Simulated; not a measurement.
**Rb2CoF6 (Fm-3m): one cell, many starting occupations (series 2)**

Task: map the metastable states of Rb2CoF6 (Fm-3m) by varying the start. Cell and atoms stay fixed.

Program: an electronic-structure code. Level of theory: DFT LDA+U (U_eff = 2 eV on Co d), plane waves, PAW. These are calculated values, not measurements.

**1. Starting point**

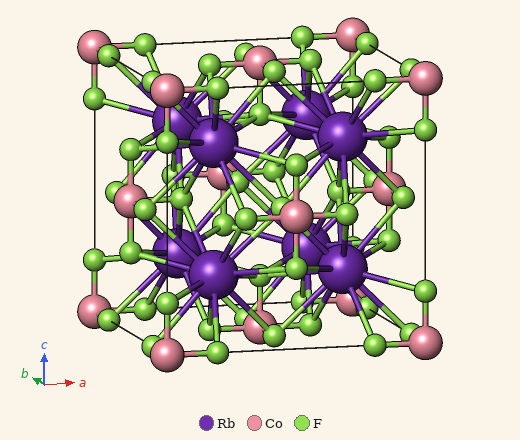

The starting structure, seen slightly off an axis (rubidium purple, cobalt pink, fluorine green). Atoms on the faces are drawn again on the opposite ones. The cell drawn here is the conventional one.

Coordinates:

```
Rb Co F
1.0
     0.00000    4.23000    4.23000
     4.23000    0.00000    4.23000
     4.23000    4.23000    0.00000
Rb Co F
2 1 6
Direct
  0.25000 0.25000 0.25000
  0.75000 0.75000 0.75000
  0.00000 0.00000 0.00000
  0.80500 0.19500 0.19500
  0.19500 0.80500 0.19500
  0.19500 0.80500 0.80500
  0.80500 0.19500 0.80500
  0.19500 0.19500 0.80500
  0.80500 0.80500 0.19500
```

Magnetic order typed: ferromagnetic.

The runs: from atoms, default search; random orbitals: single harmonics, second filling; random orbitals: single harmonics, first filling; random orbitals: fully mixed, one electron fewer.

An earlier series on this cell reached its lowest free state from «random orbitals: fully mixed, first filling», perhaps among other starts.

**2. From atoms, default search**

Input file input.yaml:

```yaml
crystal:
  lattice:
    - [0.0, 4.22999968, 4.22999968]
    - [4.22999968, 0.0, 4.22999968]
    - [4.22999968, 4.22999968, 0.0]
  atoms:
    - { symbol: Rb, position: [0.25, 0.25, 0.25] }
    - { symbol: Rb, position: [0.75, 0.75, 0.75] }
    - { symbol: Co, position: [0.0, 0.0, 0.0], spin: 5.0 }
    - { symbol: F, position: [0.805, 0.195, 0.195] }
    - { symbol: F, position: [0.195, 0.805, 0.195] }
    - { symbol: F, position: [0.195, 0.805, 0.805] }
    - { symbol: F, position: [0.805, 0.195, 0.805] }
    - { symbol: F, position: [0.195, 0.195, 0.805] }
    - { symbol: F, position: [0.805, 0.805, 0.195] }
basis:
  ecutwfc: 420
  ecutrho_ratio: 4
kpoints:
  mp_grid: { grid: [4, 4, 4] }
hamiltonian:
  xc: lda
  hubbard: { sites: [{ site: 2, l: d, u_eff: 2.0 }] }
scf:
  occupations: { method: gaussian, width: 0.05 }
output:
  forces: true
  stress: true
  eigenvalues: true
  populations: true
  hubbard: { sites: [{ site: 2, l: d }] }
  write_density: true
  write_potential: true
  elf: true
  volumetric_format: npy
magnetization:
  spin_polarized: true
```

Run with:

```
$ dft run input.yaml --threads 4 --pin off --max-ram 6144MiB --backend cpu --events-out ev --progress --plain --runs-dir out
```

What it wrote:

```text
Warning: where an SCF of this run starts from atoms to list the orders of its open shells, Co (site 2, from 0) starts with 3.00 μB on its 3d shell, in the place of the 5.00 μB that the deck gives it: its open shells can hold no more by Hund's first rule. To start from spheres of the given moment, type scf.initial_density.shell_occupations: []
Warning: RAYON_NUM_THREADS=4 ignored (pool sized by the plan → 4); use --threads N
Rb: projections on atomic orbitals take those of the free atom [Ar 3d10] 4s2 4p6 5s1, of charge +0.00 (hamiltonian.pseudopotentials.projection_atoms); the dataset's partial waves leave at most 2.5e-6 of an orbital's norm unspanned inside its sphere
Co: projections on atomic orbitals take those of the free atom [Ne] 3s2 3p6 3d7 4s2, of charge +0.00 (hamiltonian.pseudopotentials.projection_atoms); the dataset's partial waves leave at most 1.4e-6 of an orbital's norm unspanned inside its sphere
F: projections on atomic orbitals take those of the free atom [He] 2s2 2p5, of charge +0.00 (hamiltonian.pseudopotentials.projection_atoms); the dataset's partial waves leave at most 1.6e-8 of an orbital's norm unspanned inside its sphere
Engine: dft, x86_64-unknown-linux-gnu
Pseudopotentials: kind: paw
Pseudopotential: Rb, paw, valence charge 9, recommended cutoff 420 eV (normal), Rb.paw
Pseudopotential: Co, paw, valence charge 17, recommended cutoff 420 eV (normal), Co.paw
Pseudopotential: F, paw, valence charge 7, recommended cutoff 420 eV (normal), F.paw
Functional definition: SPW92
  exchange = slater_x
  correlation = pw_c
Crystal: 9 atoms, lattice volume = 151.374 Å³
Basis set: ecut = 420 eV, 2891 PW (Γ)
Bands: 50, of which v1, the nominal top of the filled ones, is band 39 counted from 1 (38 counted from 0)
Symmetry: 48 space group operations
Space group: Fm-3m (ITA 225), of the structure as read, at distance tolerance 5.3e-5 Å
Magnetic group: BNS 225.116 (UNI 1618), of the structure as read, at distance tolerance 5.3e-5 Å
k-points: 8 of 64
Non-local potential: Rb, projectors of the file, l = 0: 3, l = 1: 2, l = 2: 2
Non-local potential: Co, projectors of the file, l = 0: 3, l = 1: 2, l = 2: 3, l = 3: 1
Non-local potential: F, projectors of the file, l = 0: 2, l = 1: 2, l = 2: 1
PAW form: soft (Blöchl's): semilocal exchange-correlation on the pseudo side does not see the compensation charge
PAW frozen core: Rb, regenerated for the run's functional, and the local potential with it (the file was generated under x = pbe(κ = 0.804, μ = 0.2195149727645171), c = pbe(β = 0.06672455060314922))
PAW frozen core: Co, regenerated for the run's functional, and the local potential with it (the file was generated under x = pbe(κ = 0.804, μ = 0.2195149727645171), c = pbe(β = 0.06672455060314922))
PAW frozen core: F, regenerated for the run's functional, and the local potential with it (the file was generated under x = pbe(κ = 0.804, μ = 0.2195149727645171), c = pbe(β = 0.06672455060314922))
PAW one-centre angular grid: Rb, 110 points (default); XC on 64 Gauss nodes
PAW one-centre angular grid: Co, 590 points (default); XC on 64 Gauss nodes
PAW one-centre angular grid: F, 110 points (default); XC on 64 Gauss nodes
Initial density: superposition of atomic densities (chi_scale 0.1, normalization cell, long waves kept (reshape's long-wave potential 0.00 eV rms))
Starting moments: Σ|m| = 5 μB on 1 of 9 sites
Initial wavefunctions: pseudopotential atomic-orbital guess
Functional: x = slater, c = lda
SCF iter   1: F=—  HF=-16177.389754 eV  |F-HF|=—  |Δ(HF+E_count)|=         —  Δρ=2.92e-1 (↑8.88e-2 ↓2.92e-1)  dr2=9.78e1  dr2_m=3.50e1  M=0.582 μB ∫|m|=1.164 μB  β_m=0.30  ethr=3.10e-3  ⟨swp⟩=8.7  Hψ=3699  notcnv=0  defer=2
preconditioner: auto → Kerker (q_TF=auto, 2.438 Å⁻¹)  [metal: Δε(μ)=0.003 eV  Ē_g=14.431 eV  σ=0.050 eV  W_gap=0.03  n_scr=26 (ndim 8)  ℏωp=24.3 eV  f_vac=0.138  D(μ)=22.29/eV (n_scr^D=338)]
spin=Collinear: Kerker preconditioning applied to the charge; magnetization (m = ρ↑ − ρ↓) channel mixes plain (no charge-response kernel on spin).
SCF iter   2: F=—  HF=-16168.466077 eV  |F-HF|=—  |Δ(HF+E_count)|=    8.92e0  Δρ=1.25e-1 (↑1.25e-1 ↓5.38e-2)  dr2=8.03e0  dr2_m=9.77e0  M=1.002 μB ∫|m|=1.599 μB  β_m=0.30  ethr=3.10e-3  ⟨swp⟩=3.9  Hψ=2122  notcnv=0  defer=60
SCF iter   3: F=—  HF=-16167.963621 eV  |F-HF|=—  |Δ(HF+E_count)|=   5.02e-1  Δρ=7.52e-2 (↑7.52e-2 ↓5.53e-2)  dr2=3.22e0  dr2_m=5.35e0  M=1.000 μB ∫|m|=1.495 μB  β_m=0.30  ethr=3.10e-3  ⟨swp⟩=3.0  Hψ=1729  notcnv=0  defer=66
SCF iter   4: F=—  HF=-16167.669796 eV  |F-HF|=—  |Δ(HF+E_count)|=   2.94e-1  Δρ=5.38e-2 (↑3.80e-2 ↓5.38e-2)  dr2=8.54e-1  dr2_m=2.84e0  M=1.000 μB ∫|m|=1.407 μB  β_m=0.30  ethr=3.10e-3  ⟨swp⟩=3.0  Hψ=1764  notcnv=0  defer=70
SCF iter   5: F=—  HF=-16167.796502 eV  |F-HF|=—  |Δ(HF+E_count)|=   1.27e-1  Δρ=5.46e-2 (↑5.46e-2 ↓1.79e-2)  dr2=2.07e0  dr2_m=1.68e0  M=1.000 μB ∫|m|=1.285 μB  β_m=0.30  ethr=1.11e-3  ⟨swp⟩=3.0  Hψ=1565  notcnv=0  defer=70
SCF iter   6: F=—  HF=-16167.629369 eV  |F-HF|=—  |Δ(HF+E_count)|=   1.67e-1  Δρ=2.87e-2 (↑2.87e-2 ↓2.61e-2)  dr2=1.65e-1  dr2_m=1.01e0  M=1.000 μB ∫|m|=1.238 μB  β_m=0.30  ethr=1.11e-3  ⟨swp⟩=2.5  Hψ=1494  notcnv=0  defer=70
Mixer restart at iter 6: flushing history
spin-set hold released at iteration 6 (site moments contracting): the magnetisation degrees of freedom join the quasi-Newton model from the next iteration; the mixer history was flushed
SCF iter   7: F=—  HF=-16167.717129 eV  |F-HF|=—  |Δ(HF+E_count)|=   8.78e-2  Δρ=2.26e-2 (↑2.00e-2 ↓2.26e-2)  dr2=9.53e-2  dr2_m=6.11e-1  M=1.000 μB ∫|m|=1.191 μB  β_m=0.65  ethr=2.15e-4  ⟨swp⟩=2.0  Hψ=929  notcnv=0  defer=70
SCF iter   8: F=—  HF=-16167.923965 eV  |F-HF|=—  |Δ(HF+E_count)|=   2.07e-1  Δρ=1.14e-2 (↑1.14e-2 ↓8.18e-3)  dr2=3.35e-1  dr2_m=4.74e-3  M=1.000 μB ∫|m|=1.058 μB  β_m=0.51  ethr=1.24e-4  ⟨swp⟩=3.0  Hψ=1492  notcnv=0  defer=70
SCF iter   9: F=—  HF=-16167.864473 eV  |F-HF|=—  |Δ(HF+E_count)|=   5.95e-2  Δρ=2.82e-3 (↑1.60e-3 ↓2.82e-3)  dr2=3.11e-2  dr2_m=2.85e-3  M=1.000 μB ∫|m|=1.050 μB  β_m=0.67  ethr=1.24e-4  ⟨swp⟩=3.0  Hψ=1591  notcnv=0  defer=70
[... 8 lines left out ...]
SCF 1 converged in 17 iterations: F = -16167.865042 eV  dr2 = 1.72e-9
Symmetry: 12 space group operations
k-points: 13 of 64
Initial density: read from a saved state, or passed on in memory by an earlier SCF of this step, an earlier step, the calling program or the single point that the run made first
Starting moments: Σ|m| = 5 μB on 1 of 9 sites; this step starts from the density that it was given
[... 1 line left out ...]
preconditioner: auto → Resta (q_TF=auto, 2.438 Å⁻¹)  ε∞=3.3  [insulator: Δε(μ)=1.272 eV  Ē_g=16.404 eV  σ=0.050 eV  W_gap=1.00  n_scr=26 (ndim 8)  ℏωp=25.1 eV  f_vac=0.216  D(μ)=0.00/eV (n_scr^D=0)  ε∞_Penn≈3.3]
spin=Collinear: Resta preconditioning applied to the charge; magnetization (m = ρ↑ − ρ↓) channel mixes plain (no charge-response kernel on spin).
[... 6 lines left out ...]
SCF 2 converged in 7 iterations: F = -16168.068683 eV  dr2 = 8.36e-11
[... 2 lines left out ...]
eigensolver tolerance schedule: the retry pair's looser diagonalisation over-reported the residual by 114719.22 of it (diagonalisation noise at an unbounded share of the residual, at the tolerance the schedule requests for it); recorded, not acted on — ethr = c·dr2/N_el stays at c = 1.0e-1
preconditioner: auto → Resta (q_TF=auto, 2.438 Å⁻¹)  ε∞=3.3  [insulator: Δε(μ)=0.703 eV  Ē_g=16.377 eV  σ=0.050 eV  W_gap=1.00  n_scr=26 (ndim 8)  ℏωp=25.1 eV  f_vac=0.216  D(μ)=0.00/eV (n_scr^D=0)  ε∞_Penn≈3.3]
spin=Collinear: Resta preconditioning applied to the charge; magnetization (m = ρ↑ − ρ↓) channel mixes plain (no charge-response kernel on spin).
[... 1 line left out ...]
SCF 3 converged in 2 iterations: F = -16168.068683 eV  dr2 = 3.23e-10
Symmetry: 4 space group operations
k-points: 24 of 64
Initial wavefunctions: those read from a saved state, or passed on in memory by an earlier step or the calling program
[... 2 lines left out ...]
spin=Collinear: Resta preconditioning applied to the charge; magnetization (m = ρ↑ − ρ↓) channel mixes plain (no charge-response kernel on spin).
[... 3 lines left out ...]
an SCF along what the orbitals of the run's state read of its open shells (or to have them read: on a GPU, or by another smearing), with 44 of the crystal's symmetry operations given up (24 k-points in place of 8), reached no lower state that the run goes on to. This is no proof of a minimum
Symmetry: 1 space group operations
k-points: 36 of 64 (time reversal used)
Starting moments: Σ|m| = 2 μB on 1 of 9 sites
[... 1 line left out ...]
preconditioner: auto → Kerker (q_TF=auto, 2.438 Å⁻¹)  [metal: Δε(μ)=0.017 eV  Ē_g=14.501 eV  σ=0.050 eV  W_gap=0.19  n_scr=26 (ndim 8)  ℏωp=24.3 eV  f_vac=0.138  D(μ)=24.12/eV (n_scr^D=410)]
spin=Collinear: Kerker preconditioning applied to the charge; magnetization (m = ρ↑ − ρ↓) channel mixes plain (no charge-response kernel on spin).
[... 26 lines left out ...]
SCF iter  26: F=—  HF=-16168.068680 eV  |F-HF|=—  |Δ(HF+E_count)|=   5.07e-6  Δρ=7.00e-5 (↑1.80e-5 ↓7.00e-5)  dr2=5.09e-6  dr2_m=1.52e-6  M=1.000 μB ∫|m|=1.079 μB  β_m=0.84  ethr=4.05e-8  ⟨swp⟩=2.0  Hψ=5684  notcnv=0  defer=399
SCF iter  27: F=—  HF=-16168.068681 eV  |F-HF|=—  |Δ(HF+E_count)|=         —  Δρ=4.26e-5 (↑1.47e-5 ↓4.26e-5)  dr2=2.60e-6  dr2_m=5.41e-7  M=1.000 μB ∫|m|=1.079 μB  ethr=6.61e-9  ⟨swp⟩=2.0  Hψ=5973  notcnv=0  defer=399
Mixer restart at iter 27: flushing history
SCF iter  28: F=—  HF=-16168.068680 eV  |F-HF|=—  |Δ(HF+E_count)|=         —  Δρ=5.12e-5 (↑3.03e-5 ↓5.12e-5)  dr2=4.96e-6  dr2_m=5.07e-7  M=1.000 μB ∫|m|=1.078 μB  β_m=0.84  ethr=1.02e-8  ⟨swp⟩=4.3  Hψ=7548  notcnv=0  defer=350
SCF iter  29: F=—  HF=-16168.068683 eV  |F-HF|=—  |Δ(HF+E_count)|=   2.52e-6  Δρ=7.81e-5 (↑6.25e-5 ↓7.81e-5)  dr2=1.68e-5  dr2_m=4.45e-7  M=1.000 μB ∫|m|=1.079 μB  β_m=0.65  ethr=6.44e-9  ⟨swp⟩=2.0  Hψ=6948  notcnv=0  defer=350  recentre
SCF iter  30: F=—  HF=-16168.068680 eV  |F-HF|=—  |Δ(HF+E_count)|=   2.42e-6  Δρ=3.65e-5 (↑1.61e-5 ↓3.65e-5)  dr2=1.70e-6  dr2_m=3.69e-7  M=1.000 μB ∫|m|=1.078 μB  β_m=0.57  ethr=6.44e-9  ⟨swp⟩=2.0  Hψ=5973  notcnv=0  defer=350
SCF iter  31: F=—  HF=-16168.068681 eV  |F-HF|=—  |Δ(HF+E_count)|=   9.21e-7  Δρ=2.57e-5 (↑8.69e-6 ↓2.57e-5)  dr2=5.83e-7  dr2_m=2.15e-7  M=1.000 μB ∫|m|=1.079 μB  β_m=0.17  ethr=2.21e-9  ⟨swp⟩=2.0  Hψ=5865  notcnv=0  defer=350
SCF iter  32: F=—  HF=-16168.068682 eV  |F-HF|=—  |Δ(HF+E_count)|=   3.97e-7  Δρ=1.94e-5 (↑3.75e-6 ↓1.94e-5)  dr2=2.34e-7  dr2_m=1.36e-7  M=1.000 μB ∫|m|=1.079 μB  β_m=0.63  ethr=7.58e-10  ⟨swp⟩=2.2  Hψ=5549  notcnv=0  defer=350
SCF iter  33: F=—  HF=-16168.068683 eV  |F-HF|=—  |Δ(HF+E_count)|=   8.78e-7  Δρ=7.37e-6 (↑5.73e-6 ↓7.37e-6)  dr2=2.57e-7  dr2_m=5.17e-9  M=1.000 μB ∫|m|=1.079 μB  β_m=0.82  ethr=3.04e-10  ⟨swp⟩=2.8  Hψ=6887  notcnv=0  defer=350
SCF iter  34: F=-16168.068683 eV  HF=-16168.068683 eV  |F-HF|=4.74e-8  |Δ(HF+E_count)|=   2.56e-9  Δρ=2.59e-6 (↑2.54e-6 ↓2.59e-6)  dr2=5.88e-8  dr2_m=1.60e-10  M=1.000 μB ∫|m|=1.079 μB  ethr=1.30e-10  ⟨swp⟩=12.5  Hψ=27460  notcnv=0
SCF 4 converged in 34 iterations: F = -16168.068683 eV  dr2 = 5.88e-8
an SCF from ferromagnetic starting moments (0.00, 0.00, 2.00, 0.00, 0.00, 0.00, 0.00, 0.00, 0.00 Bohr magnetons, atom by atom) closed no lower than the state that the run had reached (+0.00 meV in free energy), which stands; the SCF set out from the atoms and, under a Hubbard term, can stand on another filling of the shells than the run's state, so that by this SCF it is not known whether that order lies lower
SCF converged after 2 iterations
Magnetization: 1.0000 μB (39.0000 up, 38.0000 down)
Absolute magnetization: 1.0837 μB (∫|ρ↑−ρ↓|, with the PAW one-centre terms)
Spin contamination: 0.0030 ħ² per cell (⟨S²⟩ above its minimum at these occupations)
Per-site moments (μB) at R_I (Å): [(0.0020867539540586114, 1.2486527423504272), (0.0020867539540585234, 1.248652742350427), (0.7181472389052915, 0.6805011985199998), (0.02357099931592186, 0.6805011985199999), (0.023570999315921857, 0.6805011985199999), (0.023570999315921836, 0.6805011985199998), (0.023570999315921853, 0.6805011985199998), (0.023570999315921867, 0.6805011985199999), (0.023570999315921833, 0.6805011985199998)]
Free energy (F): -16168.068683 eV
Harris-Foulkes:  -16168.068683 eV  (|F-HF|=2.40e-10)
Internal energy: -16168.068683 eV  (E = F + TS)
E sigma→0 (E₀):  -16168.068683 eV
Fermi energy:    2.948057 eV
--- Per-component energies (eV) ---
  E_band       = -942.143173
  E_kinetic    = 2080.292516
  E_local      = -12266.213790  (includes V_loc(G=0)·N_el)
  E_nonlocal   = 1263.927501
  E_hartree    = 5013.007427
  E_xc         = -886.397502
  E_vxc        = -1086.743623  (∫ρ·V_xc dr)
  E_hubbard    = 1.212124  (on-site DFT+U / exact-exchange correction)
  E_vhub       = -4.535061  (the Hubbard potential's part of the band-sum identity)
  E_paw        = -7616.822200  (= ΣΔE_a)
  E_vpaw       = -954.898858  (= ΣTr[D̂ρ^β])
  E_aug_tail   = 0.011988  (compensation charges beyond the density's cutoff)
  E_ewald      = -3758.727026
  E_core_change = 1.640279  (= ΣΔE_core)
  E_smearing   = -0.000000  (= −TS)
  E_closure    = 0.000000  (closes the sum)
  Σ components = -16168.068683   (vs F -16168.068683, Δ=0.00e0)
--- Forces (eV/Å), atoms counted from 1 ---
  atom   1  Rb    -0.00248428    -0.00248428    -0.00248428
  atom   2  Rb     0.00248428     0.00248428     0.00248428
  atom   3  Co    -0.00000000    -0.00000000    -0.00000000
  atom   4  F      4.40198730    -0.02441335    -0.02441335
  atom   5  F     -0.02441335     4.40198730    -0.02441335
  atom   6  F     -4.40198730     0.02441335     0.02441335
  atom   7  F      0.02441335    -4.40198730     0.02441335
  atom   8  F     -0.02441335    -0.02441335     4.40198730
  atom   9  F      0.02441335     0.02441335    -4.40198730
  max |Σ_I F_I| component: 8.88e-16 eV/Å
--- Stress (GPa, compression-positive) ---
       12.531535      -0.112902      -0.112902
       -0.112902      12.531535      -0.112902
       -0.112902      -0.112902      12.531535
  P = ⅓ Tr σ = 12.5315 GPa (125.315 kbar)
--- Band table (eV; the first three rows and the last of 26) ---
  k-point 0 ↑: bands = ["-93.1557", "-57.6586", "-56.4599", "-56.4599", "-21.4777", "-21.3462", "-20.1241", "-19.0220", "-19.0220", "-18.9838", "-18.9636", "-18.9636", "-5.9526", "-5.9024", "-5.9024", "-5.5146", "-5.5000", "-5.5000", "-3.6726", "-3.6642", "-3.6642", "-3.2078", "-3.1481", "-3.1481", "-1.8813", "-1.8080", "-1.8080", "-0.1226", "-0.1226", "-0.0404", "0.1114", "0.1574", "0.1574", "0.8249", "0.8249", "0.9030", "1.3833", "2.1608", "2.1608", "5.7966", "5.7966", "8.0054", "10.3959", "10.3959", "11.3225", "11.3390", "11.3390", "13.4454", "13.4661", "13.4661"]
[... 3 lines left out ...]
Occupation matrices written to <dir>
--- Löwdin populations: 9 sites ---
  site symbol       q [e]    m [muB]
     0     Rb      8.1555     0.0025
     1     Rb      8.1555     0.0025
     2     Co     15.4978     0.7617
     3      F      7.4889     0.0375
     4      F      7.4889     0.0375
     5      F      7.4889     0.0375
     6      F      7.4889     0.0375
     7      F      7.4889     0.0375
     8      F      7.4889     0.0375
  spilling = 0.003352 (of n_electrons = 77.000000)
--- Occupation matrices: 1 shell (run DFT+U table (all-electron-ortho-atomic); ε = 2.65e-3) ---
  Co2 d_3D: site group Oh (m-3m)
  Co2 d_3D up     Tr n = 3.8674  λ = 0.442 0.442 0.994 0.994 0.995  [2× z2 0.50 (Eg 1.00) Eg(1.00) | 3× xz 0.33 (T2g 1.00) T2g(1.00)]
  Co2 d_3D dn     Tr n = 3.0919  λ = 0.288 0.409 0.409 0.993 0.993  [xz 0.33 (T2g 1.00) T2g(1.00) | 2× z2 0.50 (Eg 1.00) Eg(1.00) | 2× xz 0.33 (T2g 1.00) T2g(1.00)]
  Tr n, λ and their labels are of the run-group-symmetrised matrices; stabiliser: 12 of 96 elements of G0×{1,Θ} (closed), max defect 2.5e-15 at τ = 5.6e-4
```

Wall time 41 s (4 threads of Intel Xeon 6975P-C (Granite Rapids), shared host); peak memory 1.3 GiB.

Result: a gap on the mesh of 0.70 eV, pressure 12.5 GPa, moments in spheres Co 0.72 μB, largest force component 4.40 eV/Å, 12 symmetry operations imposed.

The shells' filling, with natural orbitals sorted by occupation:

```csv
shell,channel,electrons,over 0.8,0.2 to 0.8,under 0.2
Co 3d (atom 3),up,3.87,3,2,0
Co 3d (atom 3),down,3.09,2,3,0
```

Axes a, b and c in the maps are those of this run's conventional cell (a, b, c = 8.460, 8.460, 8.460 Å).

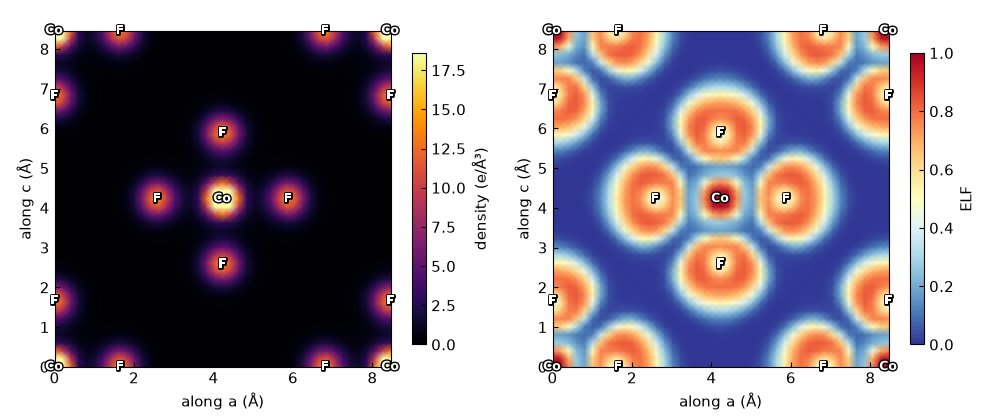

Density (left) and ELF (right) in a lattice plane of the grid's cell (edges 8.46 and 8.46 Å, at 0.000 of the third edge), which holds Co and F. Only atoms in the plane are labelled; the density scale stops at 18.60 e/Å³. Both are smooth fields of the valence electrons: close to the nuclei they are not physical.

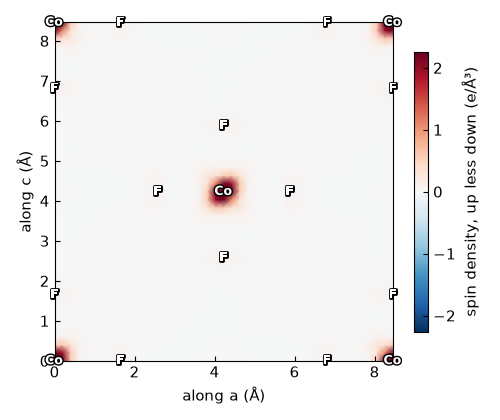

Spin density in a lattice plane of the grid's cell (edges 8.46 and 8.46 Å, at 0.000 of the third edge), which holds Co and F.

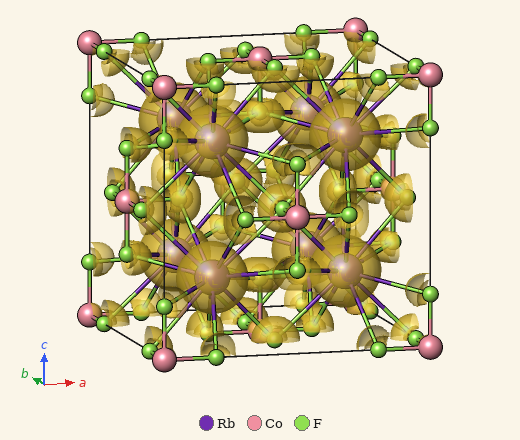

Surface of ELF = 0.78, drawn in one cell.

Maxima of ELF outside the ion cores: 0.84 beside F, off the lines to its neighbours, 0.6 Å from F.

(Part 1 of 4 ends here.)
